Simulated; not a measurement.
# BNHS (quartet): one geometry, many settings at distance B1–S2 = 1.853 Å

What do other methods and options give for BNHS (quartet) at this geometry, and how long do they take?

Computed with an electronic-structure code, Gaussian basis. Level: the settings change from run to run.

42 further runs of the same task are left out: 5 for a known fault of the program, 1 for a mislabelled method, 29 that didn't finish, 7 set aside as unsound or not needed.

## Step 1: The geometry

The geometry derives from a PBE0/def2-TZVP stationary point (not a proven minimum). One bond is set to the value named and the two fragments are kept rigid.

4 atoms, charge 0, spin multiplicity 4.

Atoms are counted from 1 here; the program's logs count them from 0.

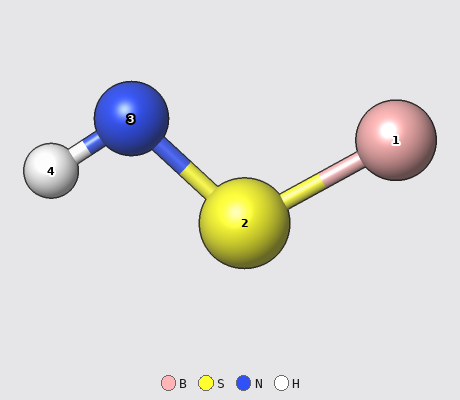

The geometry (boron pink, sulfur yellow, nitrogen blue, hydrogen white); atoms are numbered from 1 in the order of the file.

As a file:

```tsv
atom	x (Å)	y (Å)	z (Å)
B1	0.0000	-0.7090	1.5541
S2	0.0000	0.4381	0.0988
N3	0.0000	-0.4719	-1.2791
H4	0.0000	0.2239	-2.0373
```

## Step 2: HF/6-31G*

The input, in.yaml:

```yaml
crystal:
  periodic: [false, false, false]
  atoms:
    - {symbol: B, position_ang: [0.000000, -0.708969, 1.554071]}
    - {symbol: S, position_ang: [0.000000, 0.438116, 0.098803]}
    - {symbol: N, position_ang: [0.000000, -0.471865, -1.279083]}
    - {symbol: H, position_ang: [0.000000, 0.223946, -2.037274]}
basis:
  gaussian: {orbitals: "6-31G*"}
magnetization: {spin_polarized: true, initial_magnetization: 3}
hamiltonian: {xc: hf}
output: {forces: true, orbitals: {seedname: orbitals}}
```

Launch:

```console
dft run in.yaml --threads 1 --pin off --events-out ev --progress --plain --max-ram 2393MiB
```

What it wrote:

```text
Functional definition: HF
  name "HF"
  cite "Fock, Z. Phys. 61, 126 (1930) doi:10.1007/BF01340294"
  parent pbe
  exchange = exact_x
  correlation = 0
479 factors; integrals over basis functions are off by at most 8.3e-4 eV
mean field evaluation 1: about -12976.5625 eV, gradient 2.0e1 eV
mean field evaluation 2: about -12976.6373 eV, gradient 2.0e1 eV
mean field evaluation 4: about -12980.2826 eV, gradient 4.8e0 eV
mean field evaluation 8: about -12981.4551 eV, gradient 7.8e-1 eV
mean field evaluation 16: about -12981.4809 eV, gradient 7.3e-5 eV
mean field evaluation 32: about -12980.2645 eV, gradient 3.2e0 eV
mean field evaluation 64: about -12977.3610 eV, gradient 8.2e-1 eV
mean field -12981.48087539 eV, -477.0606230069 hartree, gradient 3.0e-5 eV, S^2 3.786665; 3 other end points of the search recorded, 0 dependent functions left out
the calculation of the forces begins
reference -12981.48087539 eV, -477.0606230069 hartree; 16, 13 occupied and 35, 38 virtual orbitals, 479 factors
Total energy: -12981.48087539 eV, -477.0606230069 hartree
Atom 0 at     0.000000    -0.708969     1.554071 Å, force    -0.000000     1.292452    -2.002067 eV/Å
Atom 1 at     0.000000     0.438116     0.098803 Å, force     0.000000    -0.563379     2.809692 eV/Å
Atom 2 at     0.000000    -0.471865    -1.279083 Å, force    -0.000000    -0.111105    -1.271137 eV/Å
Atom 3 at     0.000000     0.223946    -2.037274 Å, force     0.000000    -0.617968     0.463513 eV/Å
Dipole moment:    -0.000000     0.196412    -0.018757 e Å
```

Wall time 3.8 s (1 thread of AMD EPYC, shared host).

From the report: ⟨S²⟩ of the determinant 3.787 (pure quartet: 3.75).

## Step 3: BCCD(T) on UHF/cc-pVDZ

Edit in.yaml of step 2 so:

```diff
@@ -8,5 +8,5 @@
 basis:
-  gaussian: {orbitals: "6-31G*"}
+  gaussian: {orbitals: cc-pVDZ}
 magnetization: {spin_polarized: true, initial_magnetization: 3}
-hamiltonian: {xc: hf}
-output: {forces: true, orbitals: {seedname: orbitals}}
+correlation: {method: bccd_t, electrons: outside_noble_gas}
+scf: {lower_state_search: off}
```

Same command.

What it wrote:

```text
Functional definition: HF
  name "HF"
  cite "Fock, Z. Phys. 61, 126 (1930) doi:10.1007/BF01340294"
  parent pbe
  exchange = exact_x
  correlation = 0
these checks for a lower state are left out or cut short: stability, starts, cluster_reference, orbital_swaps, neighbouring_geometries, increment
507 factors; integrals over basis functions are off by at most 1.2e-3 eV
mean field evaluation 1: about -12977.7624 eV, gradient 1.8e1 eV
mean field evaluation 2: about -12977.8467 eV, gradient 1.8e1 eV
mean field evaluation 4: about -12981.0708 eV, gradient 4.7e0 eV
mean field evaluation 8: about -12982.2327 eV, gradient 7.3e-1 eV
mean field evaluation 16: about -12982.2757 eV, gradient 2.4e-4 eV
mean field -12982.27574084 eV, -477.0898337734 hartree, gradient 6.9e-6 eV, S^2 3.790837; 0 other end points of the search recorded, 0 dependent functions left out
7 core orbitals not correlated: weight in the atoms' cores, before any rotation towards them, 1.000 or more for the frozen orbitals, at most 0.000 for the correlated occupied ones
reference -12982.27574084 eV, -477.0898337734 hartree; 9, 6 occupied and 35, 38 virtual orbitals, 507 factors
second order -8.23591277 eV of doubles, -0.00000000 eV of singles
cycle   1  -8.82816913 eV  change   -5.9e-1 eV  update   9.7e-2
cycle   2  -9.16659983 eV  change   -3.4e-1 eV  update   4.0e-2
cycle   3  -9.25805493 eV  change   -9.1e-2 eV  update   3.2e-2
cycle   4  -9.24317075 eV  change    1.5e-2 eV  update   1.8e-2
cycle   5  -9.23194840 eV  change    1.1e-2 eV  update   9.5e-3
cycle   6  -9.22831541 eV  change    3.6e-3 eV  update   4.1e-3
cycle   7  -9.22813333 eV  change    1.8e-4 eV  update   1.9e-3
cycle   8  -9.22856698 eV  change   -4.3e-4 eV  update   8.1e-4
cycle   9  -9.22865960 eV  change   -9.3e-5 eV  update   3.6e-4
cycle  10  -9.22850748 eV  change    1.5e-4 eV  update   1.6e-4
cycle  11  -9.22853847 eV  change   -3.1e-5 eV  update   8.8e-5
cycle  12  -9.22854472 eV  change   -6.2e-6 eV  update   4.8e-5
cycle  13  -9.22853613 eV  change    8.6e-6 eV  update   3.0e-5
cycle  14  -9.22853737 eV  change   -1.2e-6 eV  update   1.6e-5
perturbative correction -0.40588161 eV, -0.0149158741 hartree
Total energy: -12991.91015983 eV, -477.4438921407 hartree
Checks for a lower state left out: stability, starts, cluster_reference, orbital_swaps, neighbouring_geometries, increment
```

Wall time 7 s (1 thread of AMD EPYC, shared host).

From the report: ⟨S²⟩ of the determinant 3.791 (pure quartet: 3.75); correlation -9.6344 eV; largest double amplitude 0.04.

## Step 4: CCSD(T)/6-31G*

Edit in.yaml of step 3 so:

```diff
@@ -8,5 +8,5 @@
 basis:
-  gaussian: {orbitals: cc-pVDZ}
+  gaussian: {orbitals: "6-31G*"}
 magnetization: {spin_polarized: true, initial_magnetization: 3}
-correlation: {method: bccd_t, electrons: outside_noble_gas}
-scf: {lower_state_search: off}
+hamiltonian: {xc: {name: r2SCAN}}
+correlation: {method: ccsd_t, electrons: all}
```

The command is unchanged.

What it wrote:

```text
Functional definition: r2SCAN
  name "r2SCAN"
  cite "Furness, Kaplan, Ning, Perdew & Sun, J. Phys. Chem. Lett. 11, 8208 (2020) doi:10.1021/acs.jpclett.0c02405"
  cite "Furness, Kaplan, Ning, Perdew & Sun, J. Phys. Chem. Lett. 11, 9248 (2020) doi:10.1021/acs.jpclett.0c03077"
  parent r2scan
  parameter k0 = 0.174
  parameter k1 = 0.065
  parameter a1 = 4.9479
  exchange = r2scan_x(k0 = k0, k1 = k1, a1 = a1)
  correlation = r2scan_c
479 factors; integrals over basis functions are off by at most 8.3e-4 eV
mean field evaluation 1: about -13002.7796 eV, gradient 3.8e1 eV
mean field evaluation 2: about -13002.7764 eV, gradient 3.8e1 eV
mean field evaluation 4: about -13006.8159 eV, gradient 1.7e1 eV
mean field evaluation 8: about -13009.7064 eV, gradient 4.5e-1 eV
mean field evaluation 16: about -13009.7102 eV, gradient 1.9e-4 eV
mean field evaluation 32: about -12995.1767 eV, gradient 2.0e1 eV
mean field -13009.71023826 eV, -478.0980329577 hartree, gradient 8.9e-7 eV, S^2 3.770669; 0 other end points of the search recorded, 0 dependent functions left out
reference -12980.66903306 eV, -477.0307883513 hartree; 16, 13 occupied and 35, 38 virtual orbitals, 479 factors
second order -9.53450864 eV of doubles, -0.48200633 eV of singles
cycle   1  -9.75078093 eV  change    2.7e-1 eV  update   1.1e-1
cycle   2  -10.08718630 eV  change   -3.4e-1 eV  update   4.3e-2
cycle   3  -10.18393245 eV  change   -9.7e-2 eV  update   1.4e-2
cycle   4  -10.19461240 eV  change   -1.1e-2 eV  update   6.2e-3
cycle   5  -10.19370782 eV  change    9.0e-4 eV  update   3.4e-3
cycle   6  -10.19354415 eV  change    1.6e-4 eV  update   1.6e-3
cycle   7  -10.19316259 eV  change    3.8e-4 eV  update   8.9e-4
cycle   8  -10.19307715 eV  change    8.5e-5 eV  update   4.0e-4
cycle   9  -10.19305675 eV  change    2.0e-5 eV  update   2.2e-4
cycle  10  -10.19298060 eV  change    7.6e-5 eV  update   9.5e-5
cycle  11  -10.19302237 eV  change   -4.2e-5 eV  update   4.6e-5
cycle  12  -10.19301242 eV  change    1.0e-5 eV  update   1.7e-5
perturbative correction -0.42211348 eV, -0.0155123843 hartree
Total energy: -12991.28415895 eV, -477.4208870328 hartree
```

It took 20 s on 1 thread of AMD EPYC, shared host.

From the report: ⟨S²⟩ of the determinant 3.771 (pure quartet: 3.75); correlation -10.6151 eV; T1 0.012; largest double amplitude 0.04. The orbitals are Kohn-Sham ones, so correlation energy and T1 don't compare with those on Hartree-Fock orbitals.

## Step 5: CCSD(T) on UHF/def2-SVP

Edit in.yaml of step 4 so:

```diff
@@ -8,5 +8,4 @@
 basis:
-  gaussian: {orbitals: "6-31G*"}
+  gaussian: {orbitals: def2-SVP}
 magnetization: {spin_polarized: true, initial_magnetization: 3}
-hamiltonian: {xc: {name: r2SCAN}}
-correlation: {method: ccsd_t, electrons: all}
+correlation: {method: ccsd_t, electrons: outside_noble_gas, diis_vectors: 1}
```

The command is unchanged.

What it wrote:

```text
Functional definition: HF
  name "HF"
  cite "Fock, Z. Phys. 61, 126 (1930) doi:10.1007/BF01340294"
  parent pbe
  exchange = exact_x
  correlation = 0
502 factors; integrals over basis functions are off by at most 1.1e-3 eV
mean field evaluation 1: about -12972.2152 eV, gradient 1.9e1 eV
mean field evaluation 2: about -12972.2921 eV, gradient 1.9e1 eV
mean field evaluation 4: about -12975.6361 eV, gradient 4.8e0 eV
mean field evaluation 8: about -12976.8188 eV, gradient 7.4e-1 eV
mean field evaluation 16: about -12976.8432 eV, gradient 2.9e-6 eV
mean field evaluation 32: about -12976.7400 eV, gradient 1.6e0 eV
mean field evaluation 64: about -12975.7545 eV, gradient 2.4e-1 eV
mean field evaluation 96: about -12974.4907 eV, gradient 2.6e-2 eV
mean field evaluation 128: about -12975.7426 eV, gradient 6.3e-1 eV
mean field evaluation 160: about -12972.9947 eV, gradient 1.7e-3 eV
mean field evaluation 192: about -12974.4908 eV, gradient 1.1e-2 eV
mean field evaluation 224: about -12971.5840 eV, gradient 5.0e0 eV
mean field evaluation 256: about -12970.1454 eV, gradient 3.2e-2 eV
mean field evaluation 288: about -12976.7936 eV, gradient 8.4e-1 eV
mean field evaluation 320: about -12972.8436 eV, gradient 9.8e-4 eV
mean field evaluation 352: about -12971.3232 eV, gradient 9.0e0 eV
mean field evaluation 384: about -12971.1479 eV, gradient 1.2e-3 eV
mean field evaluation 416: about -12974.3744 eV, gradient 4.8e-1 eV
mean field -12976.84320280 eV, -476.8901916826 hartree, gradient 4.0e-6 eV, S^2 3.790691; 6 other end points of the search recorded, 0 dependent functions left out
determinant -12976.84320280 eV, -476.8901916826 hartree, with singles and doubles -12986.02386151 eV, -477.2275746675 hartree
determinant -12975.75742880 eV, -476.8502902241 hartree, with singles and doubles -12984.78864780 eV, -477.1821814007 hartree
determinant -12974.49077521 eV, -476.8037415631 hartree, with singles and doubles -12983.65955468 eV, -477.1406879938 hartree
7 core orbitals not correlated: weight in the atoms' cores, before any rotation towards them, 1.000 or more for the frozen orbitals, at most 0.000 for the correlated occupied ones
reference -12976.84320280 eV, -476.8901916826 hartree; 9, 6 occupied and 35, 38 virtual orbitals, 502 factors
second order -8.17016620 eV of doubles, -0.00000000 eV of singles
cycle   1  -9.18169269 eV  change   -1.0e-3 eV  update   3.4e-3
cycle   2  -9.18401119 eV  change   -2.3e-3 eV  update   2.5e-3
cycle   3  -9.18353988 eV  change    4.7e-4 eV  update   1.3e-3
cycle   4  -9.18471676 eV  change   -1.2e-3 eV  update   8.1e-4
cycle   5  -9.18512474 eV  change   -4.1e-4 eV  update   5.3e-4
cycle   6  -9.18555674 eV  change   -4.3e-4 eV  update   4.3e-4
cycle   7  -9.18603594 eV  change   -4.8e-4 eV  update   3.1e-4
cycle   8  -9.18632290 eV  change   -2.9e-4 eV  update   2.3e-4
cycle   9  -9.18644368 eV  change   -1.2e-4 eV  update   1.3e-4
cycle  10  -9.18648805 eV  change   -4.4e-5 eV  update   1.1e-4
cycle  11  -9.18657682 eV  change   -8.9e-5 eV  update   8.1e-5
cycle  12  -9.18666625 eV  change   -8.9e-5 eV  update   6.4e-5
cycle  13  -9.18670532 eV  change   -3.9e-5 eV  update   3.3e-5
cycle  14  -9.18671160 eV  change   -6.3e-6 eV  update   2.7e-5
cycle  15  -9.18672981 eV  change   -1.8e-5 eV  update   1.9e-5
cycle  16  -9.18675371 eV  change   -2.4e-5 eV  update   1.6e-5
cycle  17  -9.18676433 eV  change   -1.1e-5 eV  update   7.9e-6
cycle  18  -9.18676526 eV  change   -9.2e-7 eV  update   6.0e-6
perturbative correction -0.35312312 eV, -0.0129770353 hartree
Total energy: -12986.38309117 eV, -477.2407761141 hartree
```

Wall time 18 s (1 thread of AMD EPYC, shared host).

From the report: ⟨S²⟩ of the determinant 3.791 (pure quartet: 3.75); correlation -9.5399 eV; T1 0.037; largest double amplitude 0.04.

## Step 6: CCSD(T)/cc-pVDZ

Edit in.yaml of step 5 so:

```diff
@@ -8,4 +8,5 @@
 basis:
-  gaussian: {orbitals: def2-SVP}
-magnetization: {spin_polarized: true, initial_magnetization: 3}
-correlation: {method: ccsd_t, electrons: outside_noble_gas, diis_vectors: 1}
+  gaussian: {orbitals: cc-pVDZ}
+magnetization: {spin_polarized: false, initial_magnetization: 3}
+hamiltonian: {xc: {name: r2SCAN}}
+correlation: {method: ccsd_t, electrons: all}
```

The command is unchanged.

What it wrote:

```text
Functional definition: r2SCAN
  name "r2SCAN"
  cite "Furness, Kaplan, Ning, Perdew & Sun, J. Phys. Chem. Lett. 11, 8208 (2020) doi:10.1021/acs.jpclett.0c02405"
  cite "Furness, Kaplan, Ning, Perdew & Sun, J. Phys. Chem. Lett. 11, 9248 (2020) doi:10.1021/acs.jpclett.0c03077"
  parent r2scan
  parameter k0 = 0.174
  parameter k1 = 0.065
  parameter a1 = 4.9479
  exchange = r2scan_x(k0 = k0, k1 = k1, a1 = a1)
  correlation = r2scan_c
507 factors; integrals over basis functions are off by at most 1.2e-3 eV
mean field evaluation 1: about -13003.8476 eV, gradient 4.9e1 eV
mean field evaluation 2: about -13003.8452 eV, gradient 4.9e1 eV
mean field evaluation 4: about -13002.7152 eV, gradient 3.6e1 eV
mean field evaluation 8: about -13010.4048 eV, gradient 5.5e-1 eV
mean field evaluation 16: about -13010.4103 eV, gradient 2.0e-4 eV
mean field evaluation 32: about -13000.2827 eV, gradient 3.2e1 eV
mean field evaluation 64: about -13009.9343 eV, gradient 9.3e0 eV
mean field -13010.41030642 eV, -478.1237599881 hartree, gradient 5.5e-6 eV, S^2 3.750000; 4 other end points of the search recorded, 0 dependent functions left out
mean field evaluation 96: about -12980.9325 eV, gradient 3.0e0 eV
reference -12981.16171583 eV, -477.0488941092 hartree; 16, 13 occupied and 35, 38 virtual orbitals, 507 factors
second order -9.83789057 eV of doubles, -0.64340144 eV of singles
cycle   1  -10.05507742 eV  change    4.3e-1 eV  update   1.2e-1
cycle   2  -10.44310723 eV  change   -3.9e-1 eV  update   5.6e-2
cycle   3  -10.55519364 eV  change   -1.1e-1 eV  update   1.6e-2
cycle   4  -10.57245217 eV  change   -1.7e-2 eV  update   7.3e-3
cycle   5  -10.57252960 eV  change   -7.7e-5 eV  update   3.7e-3
cycle   6  -10.57245714 eV  change    7.2e-5 eV  update   1.6e-3
cycle   7  -10.57204518 eV  change    4.1e-4 eV  update   9.1e-4
cycle   8  -10.57191790 eV  change    1.3e-4 eV  update   4.5e-4
cycle   9  -10.57190651 eV  change    1.1e-5 eV  update   2.4e-4
cycle  10  -10.57181715 eV  change    8.9e-5 eV  update   1.1e-4
cycle  11  -10.57184784 eV  change   -3.1e-5 eV  update   5.8e-5
cycle  12  -10.57183090 eV  change    1.7e-5 eV  update   2.6e-5
perturbative correction -0.44994985 eV, -0.0165353521 hartree
Total energy: -12992.18349658 eV, -477.4539370809 hartree
```

It took 27 s on 1 thread of AMD EPYC, shared host.

From the report: correlation -11.0218 eV; T1 0.017; largest double amplitude 0.04. The orbitals are Kohn-Sham ones, so correlation energy and T1 don't compare with those on Hartree-Fock orbitals.

## Step 7: All runs side by side

Where basis and cores are those of an earlier UCCSDT(Q)/cc-pVDZ run (-12991.9961 eV), and the state is the same kind, the miss against it is given.

```tsv
level	correlated	functions	energy (eV)	from UCCSDT(Q) (meV)	time
HF/6-31G*		51	-12981.4809		3.8 s
BCCD(T) on UHF/cc-pVDZ	outside noble gas	51	-12991.9102	85.9	7 s
CCSD(T)/6-31G* (on r2SCAN orbitals)	all	51	-12991.2842		20 s
CCSD(T) on UHF/def2-SVP	outside noble gas	51	-12986.3831		18 s
CCSD(T)/cc-pVDZ (on r2SCAN orbitals)	all	51	-12992.1835		27 s
```

## Step 8: Results

```
quantity                                       value
    runs                                           5
quickest                            HF/6-31G*, 3.8 s
 slowest  CCSD(T)/cc-pVDZ (on r2SCAN orbitals), 27 s
```

What this shows: Total energies in different bases, with other cores or another treatment of relativity can't be set against each other. CCSD(T)/cc-pVDZ (on r2SCAN orbitals) took 7 times as long as HF/6-31G*; the jobs differ in more than the method.
